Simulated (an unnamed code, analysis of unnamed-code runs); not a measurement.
# LiF (Fm-3m):In_Li, energy along the line between two charge states (+1/0), part 3 of 3

Aim: the energy curves of two charge states of In_Li in LiF (Fm-3m) along the line between their structures, and what follows for transitions and capture. Model: a cell of 64 host atoms with 1 Li taken out and 1 In put in, both states relaxed beforehand.

unnamed code; plane-wave PAW DFT, PBE; two charge states of a defect supercell on the line between their minima, with what follows for optical transitions and capture.

So far. Step 7 (The coupling): The largest couplings of the defect level to single states of the window: c1 (+4.29 eV) 0.28, c4 (+5.00 eV) 0.053, c8 (+6.81 eV) 0.035, c2 (+4.42 eV) 0.028, v5 (-4.30 eV) 0.019. Step 8 (Masses of the carriers): Second differences of the edge levels at 0.03 Å⁻¹, averaged as inverse masses over directions and degenerate bands, give 0.86 mₑ for electrons and 2.67 mₑ for holes (no spin–orbit coupling). They enter the Sommerfeld factor and the thermal velocity alone.

### 9. Capture of an electron, charge +1 to 0

Level of this step: capture-carriers on PBE curves and coupling: multiphonon capture in one effective mode (unnamed code).

The curves, the energy released (gap less level) and the coupling give the rate of capture by emission of many phonons. The lines are broadened by 0.8 of the final state's quantum from a parabola through all points (the command fits its own curves, starred points included); the degeneracy counts equivalent final structures from the two point groups; the ions beyond the cell enter as one more mode, at the host's longitudinal optical energy from its linear-response run.

Input file cc1.electron.yaml:

```yaml
curves:
  runs:
    initial: [cc1.qp1_M1.lm0.5.run, cc1.qp1_M1.lm0.25.run, cc1.qp1_M1.l0.run, cc1.qp1_M1.l0.25.run, cc1.qp1_M1.l0.5.run, cc1.qp1_M1.l0.75.run, cc1.qp1_M1.l1.run, cc1.qp1_M1.l1.25.run, cc1.qp1_M1.l1.5.run]
    final: [cc1.q0.lm0.5.run, cc1.q0.lm0.25.run, cc1.q0.l0.run, cc1.q0.l0.25.run, cc1.q0.l0.5.run, cc1.q0.l0.75.run, cc1.q0.l1.run, cc1.q0.l1.25.run, cc1.q0.l1.5.run]
    polar_host:
      electronic_epsilon: 2.05
      static_epsilon: 11.08
      phonon_energy: "76.7 meV"
energy_released: "4.373 eV"
coupling: 0.0526
coupling_at: final
degeneracy: 8
carrier:
  effective_mass: 0.865
  charge_ratio: -1
  epsilon: 11.08
temperatures: [100, 300, 350, 500, 600, 700]
broadening: "17.6 meV"
```

Run with:

```console
> dft capture-carriers cc1.electron.yaml
```

The program printed:

```text
initial          Q = 3.8896 u^1/2 Å, phonon energy 0.02463 eV, fitted to 0.02443 eV r.m.s.
final            Q = -0.0526 u^1/2 Å, phonon energy 0.02113 eV, fitted to 0.06366 eV r.m.s.
crossing         none
off the line     0.0000 u^1/2 Å at the most
beyond the cell  phonon energy 0.07670 eV, Huang–Rhys factor 13.0158, in the rates and not in the crossing
volume           538.35 Å^3
   T (K)   rate (1/s)   Sommerfeld   C (cm^3/s)     σ (cm^2)
   100.0     3.4527e5     2.3647e1   4.3955e-15   6.0626e-22
   300.0     5.3991e6     1.3655e1   3.9690e-14   3.1606e-21
   350.0     1.3519e7     1.2644e1   9.2021e-14   6.7843e-21
   500.0     1.9454e8     1.0584e1   1.1084e-12   6.8372e-20
   600.0     9.3179e8     9.6664e0   4.8490e-12   2.7304e-19
   700.0     3.6633e9     8.9547e0   1.7660e-11   9.2065e-19
note: cc1.qp1_M1.l1.run: stability_check_not_made
```

The job ended after 1 s (4 threads of Arm Neoverse V2, shared host).

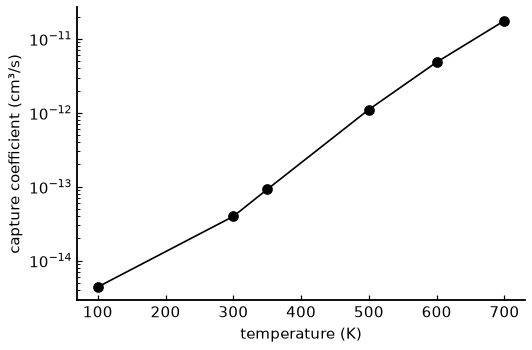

Capture coefficient of the electron against temperature.

The same call with one choice changed, at 300 K:

| change | C (cm³/s) | ratio to the first |
| --- | --- | --- |
| none | 3.97e-14 | 1 |
| 4.573 eV released, off the level's value on purpose (wrong on purpose) | 2.18e-15 | 0.055 |
| a broadening of 1.2 phonon quanta | 4.12e-14 | 1.0 |
| a broadening of 0.1 phonon quanta (wrong on purpose) | 3.83e-14 | 0.97 |

The fitted parabolas miss points or take in starred ones, and a rate that needs many phonons depends steeply on them.

### 10. Capture of a hole, charge 0 to +1

The curves, the energy released (the level) and the coupling give the rate of capture by emission of many phonons. The lines are broadened by 0.8 of the final state's quantum from a parabola through all points (the command fits its own curves, starred points included); the degeneracy counts equivalent final structures from the two point groups; the ions beyond the cell enter as one more mode, at the host's longitudinal optical energy from its linear-response run.

Input file cc1.hole.yaml:

```yaml
curves:
  runs:
    initial: [cc1.q0.lm0.5.run, cc1.q0.lm0.25.run, cc1.q0.l0.run, cc1.q0.l0.25.run, cc1.q0.l0.5.run, cc1.q0.l0.75.run, cc1.q0.l1.run, cc1.q0.l1.25.run, cc1.q0.l1.5.run]
    final: [cc1.qp1_M1.lm0.5.run, cc1.qp1_M1.lm0.25.run, cc1.qp1_M1.l0.run, cc1.qp1_M1.l0.25.run, cc1.qp1_M1.l0.5.run, cc1.qp1_M1.l0.75.run, cc1.qp1_M1.l1.run, cc1.qp1_M1.l1.25.run, cc1.qp1_M1.l1.5.run]
    polar_host:
      electronic_epsilon: 2.05
      static_epsilon: 11.08
      phonon_energy: "76.7 meV"
energy_released: "4.455 eV"
coupling: 0.000806
coupling_at: initial
degeneracy: 1
carrier:
  effective_mass: 2.674
  charge_ratio: 0
  epsilon: 11.08
temperatures: [77, 250, 300, 350, 600, 700]
broadening: "19.5 meV"
```

Run with:

```console
> dft capture-carriers cc1.hole.yaml
```

The program printed:

```text
initial          Q = 3.9490 u^1/2 Å, phonon energy 0.02113 eV, fitted to 0.06366 eV r.m.s.
final            Q = 0.0068 u^1/2 Å, phonon energy 0.02463 eV, fitted to 0.02443 eV r.m.s.
crossing         Q = 8.9322 u^1/2 Å, 1.3260 eV over the initial minimum, past the computed points
off the line     0.0000 u^1/2 Å at the most
[...]
volume           538.35 Å^3
   T (K)   rate (1/s)   Sommerfeld   C (cm^3/s)     σ (cm^2)
    77.0     1.3306e2     1.0000e0   7.1634e-20   1.9797e-26
   250.0     9.9779e3     1.0000e0   5.3716e-18   8.2387e-25
   300.0     3.3767e4     1.0000e0   1.8178e-17   2.5452e-24
   350.0     1.0182e5     1.0000e0   5.4814e-17   7.1052e-24
   600.0     4.8972e6     1.0000e0   2.6364e-15   2.6101e-22
   700.0     1.3118e7     1.0000e0   7.0622e-15   6.4731e-22
note: cc1.qp1_M1.l1.run: stability_check_not_made
```

Elapsed: 1 s, on 4 threads.

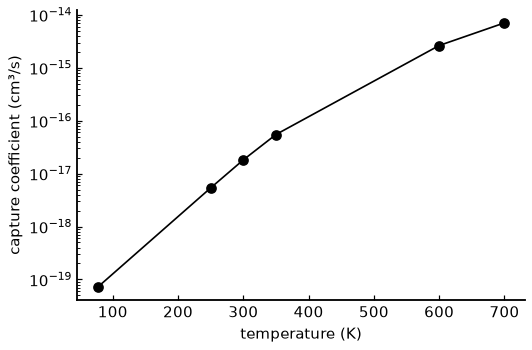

Capture coefficient of the hole against temperature.

The fitted parabolas miss points or take in starred ones, and a rate that needs many phonons depends steeply on them.

### 11. What came out

```
level (plus 1/0) above the valence top : 4.45 eV
ΔQ                                     : 3.90 amu½ Å
relaxation energy of charge plus 1     : 1.04 eV
relaxation energy of charge 0          : 0.99 eV
effective phonon of charge 0           : 22 meV
Huang–Rhys factor of charge 0          : 45.1
vertical level, plus 1 to 0            : 6.34 eV above the valence top
vertical level, 0 to plus 1            : 2.51 eV above the valence top
coupling to the filled band states v3  : 8.1e-4 eV amu⁻½ Å⁻¹
coupling to the empty band states c4   : 0.053 eV amu⁻½ Å⁻¹
```

A change of charge +1/0 moves the atoms by ΔQ = 3.90 amu½ Å and the cell's lattice takes up 1.04 eV (charge +1) and 0.99 eV (charge 0). From the lower to the upper state's minimum the largest moves are 0.32 to 0.33 Å, by 3 F atoms, 2.5 Å from the defect's centre. From the cell's curves alone, an electron falling from the conduction bottom emits at 3.38 eV, and lifting it back takes 5.41 eV. For +1 to 0, the corrected one-particle levels (4.69 and 7.95 eV) miss the vertical level from total energies (6.34 eV) by up to 1.65 eV; PBE's curvature in the occupation and the error of the finite-size corrections both go into that miss. For 0 to +1, the corrected one-particle levels (4.23 and 0.80 eV) miss the vertical level from total energies (2.51 eV) by up to 1.72 eV; PBE's curvature in the occupation and the error of the finite-size corrections both go into that miss. With the corrections the emission is 2.49 eV, not 3.38: the difference comes from what the ions beyond the cell would take up later and the corrections and alignments at the two structures. The electron coefficient changes by a factor of 1.0 with a broadening of 1.2 phonon quanta. The command's parabolas miss the computed points by half a phonon quantum or more, or take in starred points, so crossing and rate of the electron are rough. Capture of an electron releases 4.37 eV; the fitted curves don't cross (the host's polar mode, which takes up energy too, isn't in these curves), and C is 4.0e-14 cm³/s at 300 K: of the order of radiative capture (about 1e-13 cm³/s). Along this line the defect level barely couples to the filled band states taken, so the printed hole coefficient (1.8e-17 cm³/s at 300 K) isn't taken as a result: other states of the band, or modes off this line, can couple more. The band states that the cell holds at the zone centre lie 0.32 eV farther apart than the gap, either because an edge doesn't fold onto this point or because the defect and the small cell push them apart; a coupling or rate may be that of a state off the edge. One coordinate stands for all modes. Where the curves cross high up or not at all, a rate falls steeply with the energy released, so the functional's gap error can move it by orders of magnitude. Ions beyond the cell can't answer the change of charge, so relaxation energies and S on the line, which come from uncorrected cell energies, are too small in ionic hosts, in small cells by a factor that can pass two. The runs told in this session's steps took 2.8 min of wall time together, on 4 threads. What this leaves open: sampling at the zone centre alone can move energies of charged and open-shell states by tenths of an eV or more in cells of this size; the images are only 8.1 Å apart; PBE makes the gap too small and tends to spread out bound carriers; spin–orbit coupling, which can matter with heavy atoms, is left out.

[Logs are printed without paths, hosts, clocks, repeated set-up lines and the standing remarks that a program may print on its own settings, such as how far it seeks lower states.]

[Hosts, paths, dates, database ids (printed as entryN), source tags and the programs' standing remarks are cut or masked in the printed files.]

[For some hosts the program warned that the k-mesh of the response run may be too coarse for force constants and the static dielectric constant; such warnings are not shown here.]
